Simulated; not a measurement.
# Ti27O37: geometry relaxation (part 1 of 8)

System: Ti27O37 (defect cell, 64 atoms in the cell).
Method: DFT PBE, scalar-relativistic, plane waves, PAW, spin-polarised.

The structure derives from a Materials Project entry.

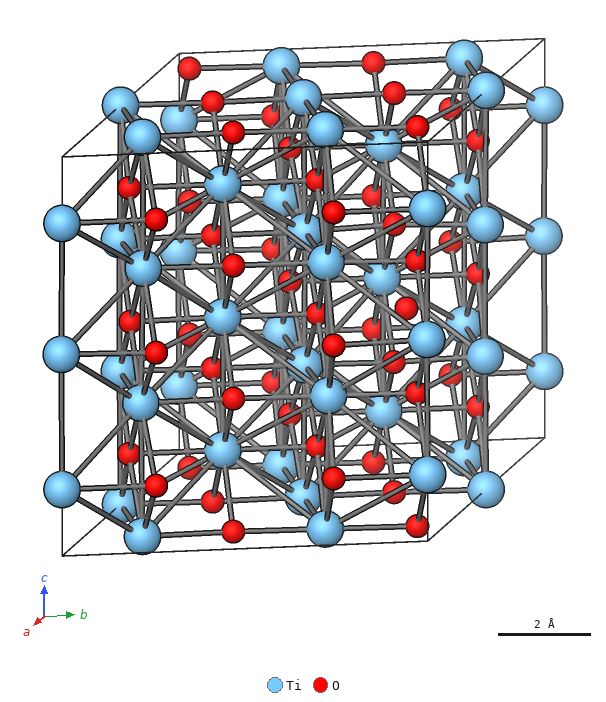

The structure as given in the input (ball-and-stick view of the cell of the calculation, seen slightly off an axis). An atom can appear more than once, as a periodic image.

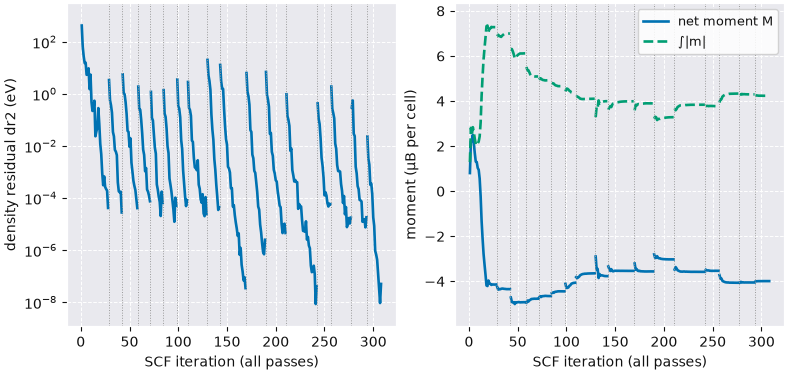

Convergence of the self-consistent field: density residual dr2 and magnetic moment against the SCF iteration. The dotted lines part the SCF passes of the relaxation: geometry steps, rejected trials and re-solves on a re-selected basis. The 17 passes take 11 to 32 iterations each, 308 in all. The net moment goes from 0.8 to −4.0 μB per cell, with excursions between −5.0 and 2.5 on the way.

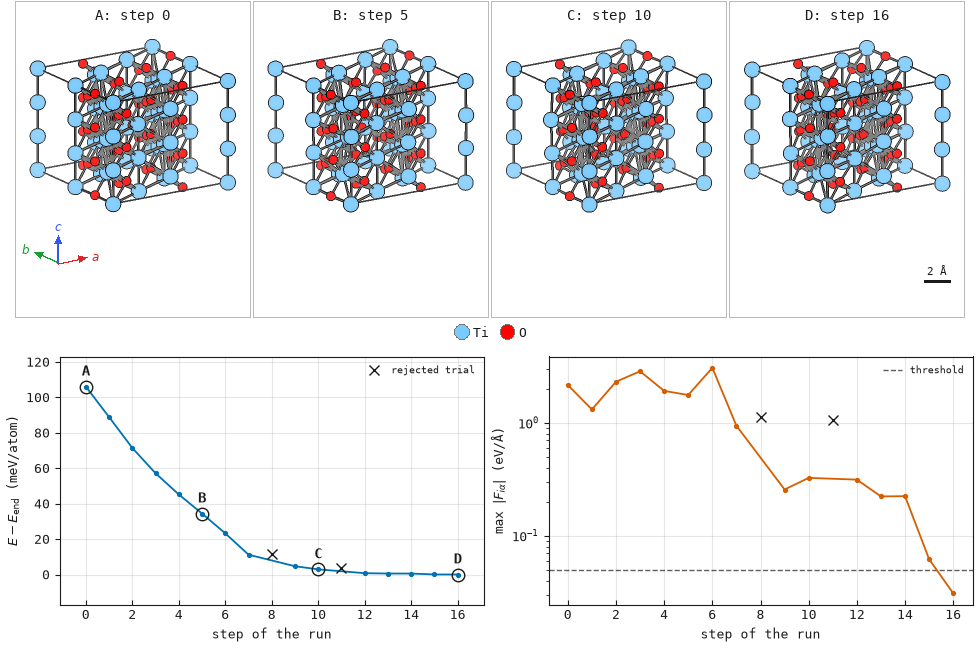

Frames of the relaxation (ball-and-stick view of the cell of the calculation (origin shifted), seen at an oblique angle) above the curves, on which the letters mark them (the first geometry is step 0 here and step 1 in the log).

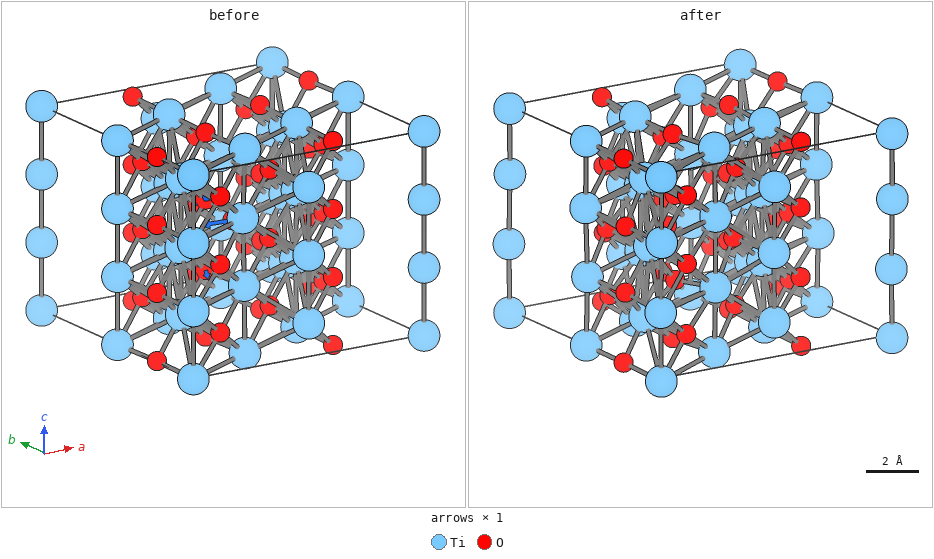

Before (left) and after (right) the relaxation, at one scale (ball-and-stick view of the cell of the calculation (origin shifted), seen at an oblique angle). The blue arrows give the displacements, at true length. O64 moves most: 1.29 Å. Largest moves by element: O 1.29 Å, Ti 0.23 Å. The cell doesn't change. Among the contacts that change: Ti5–O64 2.967 → 1.868 Å, Ti23–O64 2.905 → 1.876 Å, Ti24–O64 2.857 → 1.896 Å, Ti15–Ti27 3.022 → 2.706 Å. New bonds form: Ti23–O64 (2.90 → 1.88 Å), Ti24–O64 (2.86 → 1.90 Å), Ti5–O64 (2.97 → 1.87 Å). Among the angles that change: Ti15–O51–Ti24 174.9° → 154.3°, Ti17–O44–Ti24 178.9° → 158.6°, Ti14–O50–Ti23 174.8° → 155.5°. The energy falls by 106 meV per atom in 16 geometry steps. Largest force component: 2.2 eV/Å at the start, 0.031 eV/Å at the end. The line search rejected the trial steps at points 8, 11 (counted from 0) and went back. (Atoms are counted from 1 in the order of the input.)

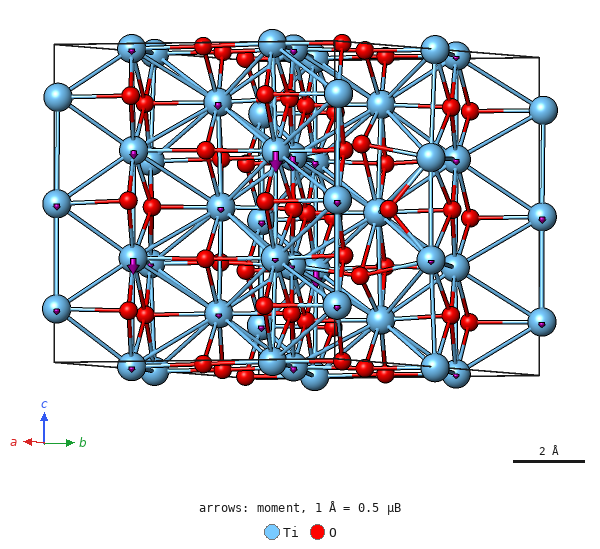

Magnetic moments of the sites as pink arrows (ball-and-stick view of the cell of the calculation, seen at an oblique angle); small moments hardly show. The run is collinear, so the axis drawn is arbitrary. Site moments: Ti27 (−0.32 μB); Ti20 (−0.27 μB); Ti17 (−0.25 μB); Ti15 (−0.22 μB); Ti18 (−0.13 μB); Ti9 (−0.11 μB); Ti2, Ti13, Ti21 (−0.10 μB), among others. They are counted near the atoms and needn't add up to the moment of the cell. Atoms are counted from 1 in the order of the input.

The input and output of the run follow.

**The input**
```yaml
crystal:
  lattice:
    - [8.760714, -4.07158, 0.0]
    - [0.0, 8.14316, 0.0]
    - [0.0, 0.0, 9.042521]
  atoms:
    - { symbol: Ti, position: [0.0, 0.0, 0.166667] }
    - { symbol: Ti, position: [0.0003045158, -0.0018900834, 0.5054908709] }
    - { symbol: Ti, position: [0.0, 0.0, 0.833333] }
    - { symbol: Ti, position: [0.333333, 0.666667, 0.166667] }
    - { symbol: Ti, position: [0.3269058211, 0.6605508348, 0.4982753835] }
    - { symbol: Ti, position: [0.333333, 0.666667, 0.833333] }
    - { symbol: Ti, position: [0.666667, 0.333333, 0.166667] }
    - { symbol: Ti, position: [0.666667, 0.333333, 0.5] }
    - { symbol: Ti, position: [0.666667, 0.333333, 0.833333] }
    - { symbol: Ti, position: [0.166667, 0.833333, 0.0] }
    - { symbol: Ti, position: [0.166667, 0.833333, 0.333333] }
    - { symbol: Ti, position: [0.166667, 0.833333, 0.666667] }
    - { symbol: Ti, position: [0.5, 0.5, 0.0] }
    - { symbol: Ti, position: [0.4981753268, 0.5023554636, 0.3304374911] }
    - { symbol: Ti, position: [0.492369798, 0.5018278042, 0.6630333911] }
    - { symbol: Ti, position: [0.833333, 0.166667, 0.0] }
    - { symbol: Ti, position: [0.831996522, 0.1615839705, 0.3338919001] }
    - { symbol: Ti, position: [0.8313676528, 0.1683015161, 0.6710357685] }
    - { symbol: Ti, position: [0.166667, 0.333333, 0.0] }
    - { symbol: Ti, position: [0.166667, 0.333333, 0.333333] }
    - { symbol: Ti, position: [0.166667, 0.333333, 0.666667] }
    - { symbol: Ti, position: [0.5, 0.0, 0.0] }
    - { symbol: Ti, position: [0.4991596994, -0.0033726745, 0.3339664276] }
    - { symbol: Ti, position: [0.5015466599, -0.0023837141, 0.6640154799] }
    - { symbol: Ti, position: [0.833333, 0.666667, 0.0] }
    - { symbol: Ti, position: [0.8344586203, 0.6756840219, 0.3336927232] }
    - { symbol: Ti, position: [0.8372631678, 0.6704145957, 0.6688606629] }
    - { symbol: O, position: [0.176667, 0.588334, 0.0] }
    - { symbol: O, position: [0.176667, 0.588334, 0.333333] }
    - { symbol: O, position: [0.176667, 0.588334, 0.666667] }
    - { symbol: O, position: [0.510001, 0.255, 0.0] }
    - { symbol: O, position: [0.510001, 0.255, 0.333333] }
    - { symbol: O, position: [0.510001, 0.255, 0.666667] }
    - { symbol: O, position: [0.843334, 0.921667, 0.0] }
    - { symbol: O, position: [0.8481748609, 0.9218895315, 0.3346228991], spin: 0.5 }
    - { symbol: O, position: [0.8436573354, 0.9201852244, 0.6645869935], spin: 0.5 }
    - { symbol: O, position: [0.0, 0.742866, 0.166667] }
    - { symbol: O, position: [0.0, 0.742866, 0.5] }
    - { symbol: O, position: [0.0, 0.742866, 0.833333] }
    - { symbol: O, position: [0.333333, 0.409533, 0.166667] }
    - { symbol: O, position: [0.333333, 0.409533, 0.5] }
    - { symbol: O, position: [0.333333, 0.409533, 0.833333] }
    - { symbol: O, position: [0.666667, 0.076199, 0.166667] }
    - { symbol: O, position: [0.6701937487, 0.0812150624, 0.4986962246], spin: 0.5 }
    - { symbol: O, position: [0.666667, 0.076199, 0.833333] }
    - { symbol: O, position: [0.156666, 0.078333, 0.0] }
    - { symbol: O, position: [0.156666, 0.078333, 0.333333] }
    - { symbol: O, position: [0.156666, 0.078333, 0.666667] }
    - { symbol: O, position: [0.489999, 0.745, 0.0] }
    - { symbol: O, position: [0.4904446658, 0.744215926, 0.3260776576], spin: 0.5 }
    - { symbol: O, position: [0.4902451708, 0.7454665119, 0.6709276848], spin: 0.5 }
    - { symbol: O, position: [0.823333, 0.411666, 0.0] }
    - { symbol: O, position: [0.823333, 0.411666, 0.333333] }
    - { symbol: O, position: [0.823333, 0.411666, 0.666667] }
    - { symbol: O, position: [0.0, 0.257134, 0.166667] }
    - { symbol: O, position: [0.0, 0.257134, 0.5] }
    - { symbol: O, position: [0.0, 0.257134, 0.833333] }
    - { symbol: O, position: [0.333333, 0.923801, 0.166667] }
    - { symbol: O, position: [0.333333, 0.923801, 0.5] }
    - { symbol: O, position: [0.333333, 0.923801, 0.833333] }
    - { symbol: O, position: [0.666667, 0.590467, 0.166667] }
    - { symbol: O, position: [0.66531435, 0.5918219408, 0.4983439116], spin: 0.5 }
    - { symbol: O, position: [0.666667, 0.590467, 0.833333] }
    - { symbol: O, position: [0.6655449605, 0.8347827669, 0.5028074925], spin: 0.5 }
magnetization:
  spin_polarized: true
basis:
  ecutwfc: 420
  fft_grid_basis: typed
kpoints:
  mp_grid: { grid: [2, 2, 1] }
hamiltonian:
  xc: pbe
  pseudopotentials: { kind: paw }
scf:
  occupations: { method: gaussian, width: 0.05 }
output:
  forces: true
  stress: false
  eigenvalues: false
  bader: false
  write_density: false
  volumetric_format: npy
  populations: true
relax:
  adjacent_minimum: "off"
  max_steps: 30
  f_tol: 0.05
```

Launched with:
```bash
dft run input.yaml --threads 8 --pin off --max-ram 16384MiB --backend cpu --events-out ev --progress --plain --runs-dir out
```

**Output**
```
settings of this run that can trade accuracy for cost: output.eigenvalues: false. Do not mix this run's numbers with those of runs without the same settings; the input reference describes each key
Engine: dft, x86_64-unknown-linux-gnu
Pseudopotentials: kind: paw
Pseudopotential: Ti, paw, valence charge 12, recommended cutoff 420 eV (normal), Ti.paw
Pseudopotential: O, paw, valence charge 6, recommended cutoff 420 eV (normal), O.paw
Functional definition: PBE
  parameter kappa = 0.804
  parameter beta = 0.06672455060314922
  exchange = pbe_x(kappa = kappa, mu = beta*pi^2/3)
  correlation = pbe_c(beta = beta)
Crystal: 64 atoms, lattice volume = 645.093 Å³
Basis set: ecut = 420 eV, 12583 PW (Γ), exchange–correlation on 144×120×128 points (8 copies of the dense FFT grid, shifted against one another)
Bands: 339, of which v1, the nominal top of the filled ones, is band 273 counted from 1 (272 counted from 0)
Symmetry: 1 space group operations
Space group: P1 (ITA 1), of the structure as read, at distance tolerance 8.6e-5 Å
Magnetic group: BNS 1.1 (UNI 1), of the structure as read, at distance tolerance 8.6e-5 Å
k-points: 4
Non-local potential: Ti, projectors of the file, l = 0: 3, l = 1: 2, l = 2: 3, l = 3: 1
Non-local potential: O, projectors of the file, l = 0: 2, l = 1: 2, l = 2: 1
PAW form: soft (Blöchl's): semilocal exchange-correlation on the pseudo side does not see the compensation charge
PAW one-centre angular grid: Ti, 590 points (default); XC on 64 Gauss nodes
PAW one-centre angular grid: O, 110 points (default); XC on 64 Gauss nodes
Initial density: superposition of atomic densities (chi_scale 0.1, normalization cell, long waves kept (reshape's long-wave potential 0.28 eV rms))
Starting moments: Σ|m| = 3.5 μB on 7 of 64 sites
Initial wavefunctions: pseudopotential atomic-orbital guess
Functional: x = pbe(κ = 0.804, μ = 0.2195149727645171), c = pbe(β = 0.06672455060314922)
```

The run behind this (64 atoms in its input) took 14 min of wall time on 8 threads of Intel Xeon Platinum 8259CL (Skylake/Cascade Lake), with a peak memory of 6.9 GiB. The host was shared, and the program was a development build.
